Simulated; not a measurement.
# Bands of Cs along high-symmetry lines

Cs, tetragonal, space group I4₁/amd (No. 141); a = 5.108 Å and c = 19.192 Å. These bands were computed with LDA (a plane-wave cutoff of 420 eV and 12 × 12 × 12 k-points). Dots are the computed points. Zero is the Fermi level.

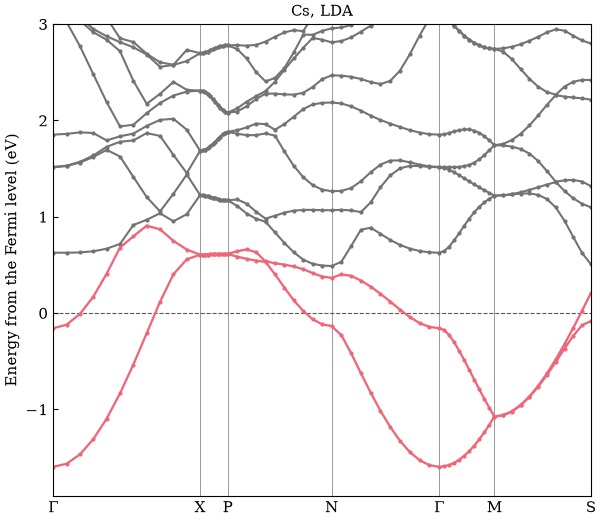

Two bands cross the Fermi level on these lines, so there is no gap. The lowest of them runs from −1.60 eV at Γ to 0.61 eV at P. Another, higher up, runs from −1.08 eV at M to 0.91 eV between X and Γ (about 36 % of the way from X). The run leaves out spin–orbit coupling, which splits some of these bands by up to a few tenths of an eV. Cs normally takes another structure (Im3̄m).

The underlying crystal structure is not the ambient form of Cs, or its cell was measured under non-ambient conditions.

The run (SCF, bands and DOS, LDA, Cs, 2 atoms, k-mesh 12×12×12, cutoff 420 eV, dense mesh 16×16×16) took 57 s on 2 threads of Arm Neoverse V2, shared host.
